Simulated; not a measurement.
# Al_H in AlH₃: formation energy and charge states

Al on an H site (Al_H) in AlH₃ (Fd3̄m), in a supercell of 128 atoms, by PBEsol, at geometries from LDA. Zero on the horizontal axis is the valence edge.

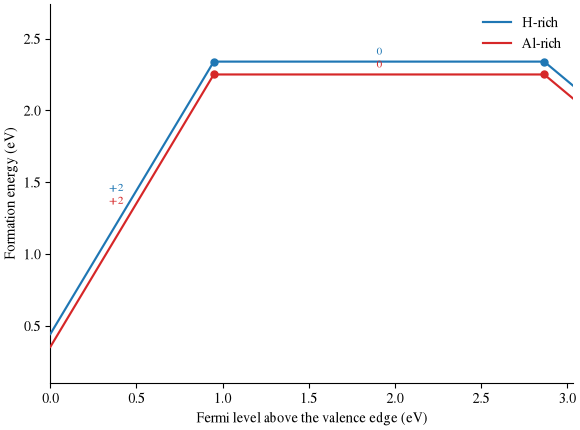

From the valence edge to the conduction edge the lowest charge state goes +2 → 0 → −1. The transition levels are ε(+2/0) = 0.95 eV and ε(0/−1) = 2.87 eV above the valence edge. +1 is never the lowest state: the defect goes from +2 straight to 0, which is called negative-U behaviour. ε(0/−1) lies so close to a band edge that a cell of 128 atoms can't tell it from a shallow level. Going from H-rich to Al-rich conditions lowers all formation energies by 0.09 eV and leaves the transition levels where they are. Compounds other than the host aren't considered in these limits. Charge states from +2 to −2 were run. In charge state −2 carriers would sit in a band of the host, so it is left out. The corrections for finite cell size reach 1.11 eV. PBEsol gives a gap of 3.04 eV, probably less than the measured one, and it can misplace deep levels by several tenths of an eV. Whether AlH₃ takes this structure at room conditions isn't tested here.

Values given without a source come from calculations.

Wall times in the study that this comes from, which may hold more runs than are used here, all on 4 threads of Arm Neoverse V2, shared host:

| run | level | formula | atoms | charge | k-mesh | cutoff | wall time |
| --- | --- | --- | --- | --- | --- | --- | --- |
| SCF, from a saved state | PBEsol | Al33H95 | 128 | -2 | 1×1×1 | 420 eV | 9.3 s |
| SCF, from a saved state | PBEsol, spin-polarised | Al33H95 | 128 | -1 | 1×1×1 | 420 eV | 19 s |
| SCF, from a saved state | PBEsol | Al33H95 | 128 | 0 | 1×1×1 | 420 eV | 9.1 s |
| SCF, from a saved state | PBEsol, spin-polarised | Al33H95 | 128 | +1 | 1×1×1 | 420 eV | 19 s |
| SCF, from a saved state | PBEsol | Al33H95 | 128 | +2 | 1×1×1 | 420 eV | 8.9 s |
| SCF and bands | PBEsol | AlH3 | 16 | 0 | 2×2×2 | 420 eV | 2.5 s |
| place-levels (post-processing) | PBEsol | Al33H95 | 128 | 0 | – | – | 0.32 s |

Each time is that of one step. Some steps read the files of earlier runs, which need not all be listed here.
